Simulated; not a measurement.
# Vibrational modes of Mn₃ZnC

Mn₃ZnC (space group Pm3̄m, No. 221); a = 3.783 Å. The arrows show how the atoms move in one of the vibrations at the zone centre; half a period later all arrows turn round. Modes computed with PBEsol by linear response (a plane-wave cutoff of 420 eV and 12 × 12 × 12 k-points), at the computed lattice constants.

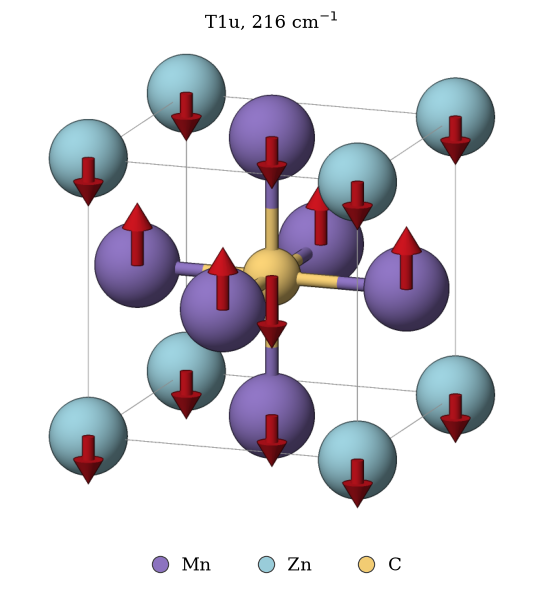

The T1u mode at 216 cm⁻¹ is threefold, so the motion can also point elsewhere; in it Mn has 73 % of the kinetic energy.

Away from the zone centre this structure has imaginary frequencies with PBEsol, so it isn't stable at this level.

The run is spin-polarised and ferromagnetic; other magnetic orders weren't compared here.

Run time: 3.3 min on 4 threads of Arm Neoverse V2, shared host (DFPT phonons, PBEsol, spin-polarised, Mn3ZnC, 5 atoms, k-mesh 12×12×12, cutoff 420 eV).
